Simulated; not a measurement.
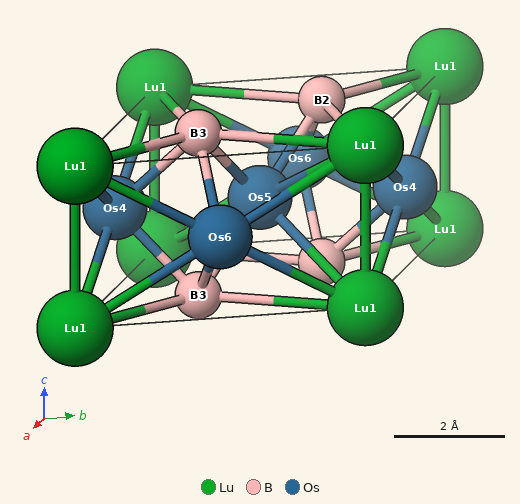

**Figure 1.** The structure (ball-and-stick view of the cell of the calculation, seen slightly off an axis; atoms are numbered from 1 in the order of the input). An atom can appear more than once, as a periodic image.

## LuOs3B2: single-point calculation

The run: single-point calculation of LuOs3B2 (P6/mmm, 6 atoms in the cell). Method and program: DFT PBEsol, scalar-relativistic, plane waves, PAW, no spin polarisation.

The structure derives from an entry of the Crystallography Open Database. Figures and captions count atoms from 1; the log counts them from 0 in places.

**Output**
```
Engine: dft, aarch64-unknown-linux-gnu
Pseudopotentials: kind: paw
Pseudopotential: Lu, paw, valence charge 25, recommended cutoff 420 eV (normal), Lu.paw
Pseudopotential: B, paw, valence charge 3, recommended cutoff 420 eV (normal), B.paw
Pseudopotential: Os, paw, valence charge 16, recommended cutoff 420 eV (normal), Os.paw
Functional definition: PBEsol
  exchange = pbesol_x
  correlation = pbesol_c
Crystal: 6 atoms, lattice volume = 79.750 Å³
Basis set: ecut = 420 eV, 1541 PW (Γ), exchange–correlation on 80×80×48 points (8 copies of the dense FFT grid, shifted against one another)
Bands: 48, of which v1, the nominal top of the filled ones, is band 40 counted from 1 (39 counted from 0)
Symmetry: 24 space group operations
Space group: P6/mmm (ITA 191), of the structure as read, at distance tolerance 4.3e-5 Å
k-points: 28 of 216
Non-local potential: Lu, projectors of the file, l = 0: 3, l = 1: 2, l = 2: 2, l = 3: 3
Non-local potential: B, projectors of the file, l = 0: 2, l = 1: 2, l = 2: 1
Non-local potential: Os, projectors of the file, l = 0: 3, l = 1: 2, l = 2: 2, l = 3: 1
PAW form: soft (Blöchl's): semilocal exchange-correlation on the pseudo side does not see the compensation charge
PAW frozen core: Lu, regenerated for the run's functional, and the local potential with it (the file was generated under x = pbe(κ = 0.804, μ = 0.2195149727645171), c = pbe(β = 0.06672455060314922))
PAW frozen core: B, regenerated for the run's functional, and the local potential with it (the file was generated under x = pbe(κ = 0.804, μ = 0.2195149727645171), c = pbe(β = 0.06672455060314922))
PAW frozen core: Os, regenerated for the run's functional, and the local potential with it (the file was generated under x = pbe(κ = 0.804, μ = 0.2195149727645171), c = pbe(β = 0.06672455060314922))
PAW one-centre angular grid: Lu, 590 points (default); XC on 64 Gauss nodes
PAW one-centre angular grid: B, 110 points (default); XC on 64 Gauss nodes
PAW one-centre angular grid: Os, 590 points (default); XC on 64 Gauss nodes
Initial density: superposition of atomic densities (neutral atoms: chi_scale 0, normalization atom), corrected by the library's trained network
Initial wavefunctions: pseudopotential atomic-orbital guess
Functional: x = pbesol(κ = 0.804, μ = 0.12345679012345678), c = pbesol(β = 0.046)
SCF iter   1: F=—  HF=-48671.884051 eV  |F-HF|=—  |Δ(HF+E_count)|=         —  Δρ=5.55e-3  dr2=5.67e-2  ethr=1.77e-3  ⟨swp⟩=6.1  Hψ=5640  notcnv=0  defer=1
preconditioner: auto → Kerker (q_TF=auto, 2.724 Å⁻¹)  [metal: Δε(μ)=0.033 eV  Ē_g=9.659 eV  σ=0.100 eV  W_gap=0.18  n_scr=32 (ndim 8)  ℏωp=30.3 eV  f_vac=0.000  D(μ)=3.15/eV (n_scr^D=32)]
SCF iter   2: F=—  HF=-48671.872624 eV  |F-HF|=—  |Δ(HF+E_count)|=   1.14e-2  Δρ=3.32e-3  dr2=2.51e-2  ethr=7.18e-5  ⟨swp⟩=2.0  Hψ=2527  notcnv=0  defer=6
SCF iter   3: F=—  HF=-48671.869372 eV  |F-HF|=—  |Δ(HF+E_count)|=   3.25e-3  Δρ=1.52e-3  dr2=1.22e-3  ethr=3.18e-5  ⟨swp⟩=2.0  Hψ=1917  notcnv=0  defer=6
SCF iter   4: F=—  HF=-48671.867727 eV  |F-HF|=—  |Δ(HF+E_count)|=   1.64e-3  Δρ=7.40e-4  dr2=5.77e-4  ethr=1.54e-6  ⟨swp⟩=3.0  Hψ=3022  notcnv=0  defer=17
SCF iter   5: F=—  HF=-48671.867574 eV  |F-HF|=—  |Δ(HF+E_count)|=   1.54e-4  Δρ=3.46e-4  dr2=1.25e-4  ethr=7.31e-7  ⟨swp⟩=2.0  Hψ=2195  notcnv=0  defer=17
SCF iter   6: F=—  HF=-48671.867548 eV  |F-HF|=—  |Δ(HF+E_count)|=   2.53e-5  Δρ=7.39e-5  dr2=5.23e-6  ethr=1.58e-7  ⟨swp⟩=2.0  Hψ=2340  notcnv=0  defer=17
SCF iter   7: F=—  HF=-48671.867543 eV  |F-HF|=—  |Δ(HF+E_count)|=   5.25e-6  Δρ=1.75e-5  dr2=1.68e-7  ethr=6.62e-9  ⟨swp⟩=2.3  Hψ=2403  notcnv=0  defer=17
SCF iter   8: F=-48671.867543 eV  HF=-48671.867543 eV  |F-HF|=9.21e-9  |Δ(HF+E_count)|=   5.80e-8  Δρ=5.02e-6  dr2=1.05e-8  ethr=1.27e-10  ⟨swp⟩=12.5  Hψ=8284  notcnv=0
SCF 1 converged in 8 iterations: F = -48671.867543 eV  dr2 = 1.05e-8
  greatest PAW one-centre occupation: 1.000 electrons in one spin orbital (limit 2), on the Os atom at site 4 (counted from 0), in its partial waves of l = 0
SCF converged after 8 iterations
Free energy (F): -48671.867543 eV
Harris-Foulkes:  -48671.867543 eV  (|F-HF|=9.21e-9)
Internal energy: -48671.851631 eV  (E = F + TS)
E sigma→0 (E₀):  -48671.859587 eV
Entropy (-TS):   -0.015912 eV (-2.652 meV/atom)
Fermi energy:    20.044105 eV
--- Per-component energies (eV) ---
  E_band       = -206.161230
  E_kinetic    = 2205.515137
  E_local      = -9197.491015  (includes V_loc(G=0)·N_el)
  E_nonlocal   = 608.110768
  E_hartree    = 3828.642605
  E_xc         = -1077.485534
  E_vxc        = -1186.728501  (∫ρ·V_xc dr)
  E_paw        = -34046.378263  (= ΣΔE_a)
  E_vpaw       = -292.852422  (= ΣTr[D̂ρ^β])
  E_aug_tail   = -0.000225  (compensation charges beyond the density's cutoff)
  E_ewald      = -10994.730492
  E_core_change = 1.965389  (= ΣΔE_core)
  E_smearing   = -0.015912  (= −TS)
  E_closure    = 0.000000  (closes the sum)
  Σ components = -48671.867543   (vs F -48671.867543, Δ=0.00e0)
--- Forces (eV/Å), atoms counted from 1 ---
  atom   1  Lu     0.00000000     0.00000000     0.00000000
  atom   2  B     -0.00000000     0.00000000    -0.00000000
  atom   3  B      0.00000000    -0.00000000     0.00000000
  atom   4  Os     0.00000000     0.00000000     0.00000000
  atom   5  Os     0.00000000     0.00000000     0.00000000
  atom   6  Os     0.00000000     0.00000000     0.00000000
  max |Σ_I F_I| component: 9.25e-18 eV/Å
--- Stress (GPa, compression-positive) ---
       -4.246741      -0.000000      -0.000000
       -0.000000      -4.246741      -0.000000
       -0.000000      -0.000000     -12.259410
  P = ⅓ Tr σ = -6.9176 GPa (-69.176 kbar)
--- Band table (eV; the first three rows and the last of 28) ---
  k-point 0: bands = ["-65.8602", "-65.8153", "-65.8153", "-35.4229", "-25.9533", "-25.4184", "-25.4184", "-25.3140", "-25.2276", "-25.2276", "-25.0027", "-25.0027", "-24.8478", "-6.1077", "-6.1077", "-5.8585", "8.1368", "12.9412", "12.9412", "13.7429", "13.9591", "14.1270", "14.8634", "15.7266", "15.7266", "15.8115", "15.8320", "15.8320", "15.8421", "15.8813", "15.9865", "15.9865", "18.1138", "18.1138", "18.7109", "18.7109", "19.3211", "19.3211", "20.3850", "20.3850", "20.7523", "21.0874", "21.5287", "22.9543", "24.0816", "24.0816", "25.3623", "25.3623"]
  k-point 1: bands = ["-65.8587", "-65.8138", "-65.8138", "-35.4115", "-25.9482", "-25.4135", "-25.4135", "-25.3579", "-25.2686", "-25.2686", "-24.9991", "-24.9991", "-24.8448", "-6.0873", "-6.0873", "-6.0659", "8.6391", "12.1697", "13.5596", "13.5596", "14.0230", "15.1398", "15.7224", "15.7352", "15.7352", "15.7731", "15.8013", "15.8013", "15.8363", "15.9725", "16.3077", "16.3077", "16.4030", "16.4030", "19.4923", "19.4923", "19.6030", "19.6030", "20.3487", "20.3549", "20.3549", "20.7421", "22.5076", "22.9733", "23.7877", "23.7877", "24.9922", "24.9922"]
  k-point 2: bands = ["-65.8557", "-65.8109", "-65.8109", "-35.3886", "-25.9378", "-25.4446", "-25.4037", "-25.4037", "-25.3499", "-25.3499", "-24.9920", "-24.9920", "-24.8387", "-6.4600", "-6.0461", "-6.0461", "9.9063", "10.9580", "13.5958", "14.9138", "14.9138", "14.9840", "14.9840", "15.6374", "15.8171", "15.8171", "15.8230", "15.8450", "15.8450", "15.8618", "15.9320", "17.1641", "17.1641", "17.2558", "18.8858", "18.8858", "19.6637", "19.8777", "19.8777", "20.1564", "20.1564", "20.5580", "22.7467", "22.7467", "23.0117", "24.1100", "26.0907", "26.1994"]
  k-point 27: bands = ["-65.8319", "-65.8319", "-65.8095", "-35.3770", "-25.6344", "-25.6344", "-25.4396", "-25.4396", "-25.3901", "-25.3032", "-25.0890", "-24.9513", "-24.9513", "-6.6364", "-6.0192", "-6.0192", "11.5399", "11.5399", "13.3048", "13.3048", "14.4936", "15.6960", "15.7146", "15.7342", "15.7342", "15.7744", "15.7744", "15.8371", "16.0807", "16.0807", "16.1525", "16.4360", "16.4360", "16.7573", "18.7917", "19.2475", "19.2475", "19.2853", "19.2853", "20.9185", "21.0155", "21.1132", "21.1132", "22.2312", "24.9820", "24.9820", "25.4135", "25.4135"]
```

This output came from the following input.

**The input**
```yaml
crystal:
  lattice:
    - [5.47312279, 0.0, 0.0]
    - [-2.73656139, 4.73986337, 0.0]
    - [0.0, 0.0, 3.07417898]
  atoms:
    - { symbol: Lu, position: [0.0, 0.0, 0.0] }
    - { symbol: B, position: [0.3333333333, 0.6666666667, 0.0] }
    - { symbol: B, position: [0.6666666667, 0.3333333333, 0.0] }
    - { symbol: Os, position: [0.5, 0.0, 0.5] }
    - { symbol: Os, position: [0.5, 0.5, 0.5] }
    - { symbol: Os, position: [0.0, 0.5, 0.5] }
basis:
  ecutwfc: 420
kpoints:
  mp_grid: { grid: [6, 6, 6] }
hamiltonian:
  xc: pbesol
scf:
  occupations: { method: gaussian, width: 0.1 }
output:
  forces: true
  stress: true
  eigenvalues: true
```

Launch command:
```bash
dft run input.yaml --threads 8 --pin off --max-ram 14336MiB --backend cpu --events-out ev --progress --plain --runs-dir out
```

**Results in brief**

| quantity | value |
| --- | --- |
| outcome | converged |
| space group (tolerance 0.01 Å) | P6/mmm (191) |
| electrons treated | 79 |
| free energy | −48671.8675 eV |
| Fermi energy | 20.044 eV |
| gap on the k-point mesh | none (metallic) |
| pressure | −6.92 GPa |
| largest force (length of the vector) | under 0.001 eV/Å |
| hardware | 8 threads of Arm Neoverse V1, 24 GiB of memory available, shared host |
| wall time | 1.3 s (CPU time 8.5 s) |
| peak memory | 0.47 GiB |

**Notes**

Spin–orbit coupling is left out, which matters for Os.
